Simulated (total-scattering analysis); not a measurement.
# Isotope substitution in liquid Zn₅₀S₂₅Se₂₅

600 atoms of liquid Zn₅₀S₂₅Se₂₅ at 1800 K were simulated by classical molecular dynamics, Stillinger-Weber II-VI potential (Zhou et al., Phys. Rev. B 88, 085309 (2013)). The density is 4.56 g/cm³, the mean pressure 2.4 GPa at fixed volume. All curves are averages over 8.4 ps. How it was made: 600 atoms placed at random at 4.56 g/cm³, melted at 2600 K for 8 ps, cooled at 50 K/ps. Whether it lies above its melting point isn't tested. F(Q) was worked out twice from the same atoms, with all Se as ⁷⁶Se and as ⁸²Se.

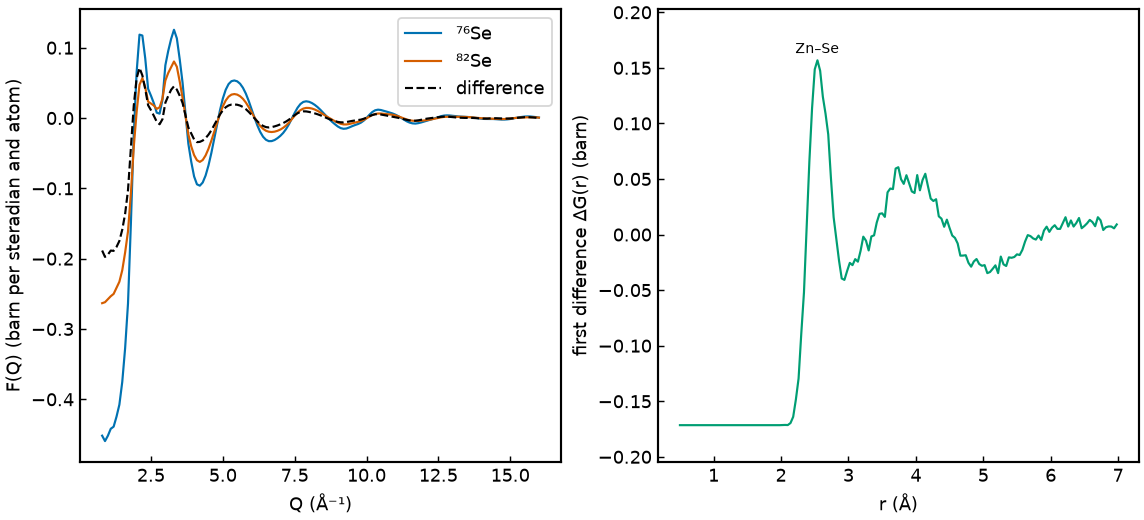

⁷⁶Se scatters neutrons with a length of 12.20 fm, ⁸²Se with 6.34 fm. All other atoms scatter as before, so in the difference of the two F(Q) every pair without Se cancels. What is left weighs Zn–Se with 48 %, Se–Se with 39 % and Se–S with 12 %. The right panel shows the same difference by distance, taken straight from the pair functions: a peak at 2.54 Å for Zn–Se.

Measured cost: 2.1 min on 1 thread of Arm Neoverse V1, shared host (LAMMPS, dynamics of 91800 steps in all, Zn2SeS, 600 atoms).
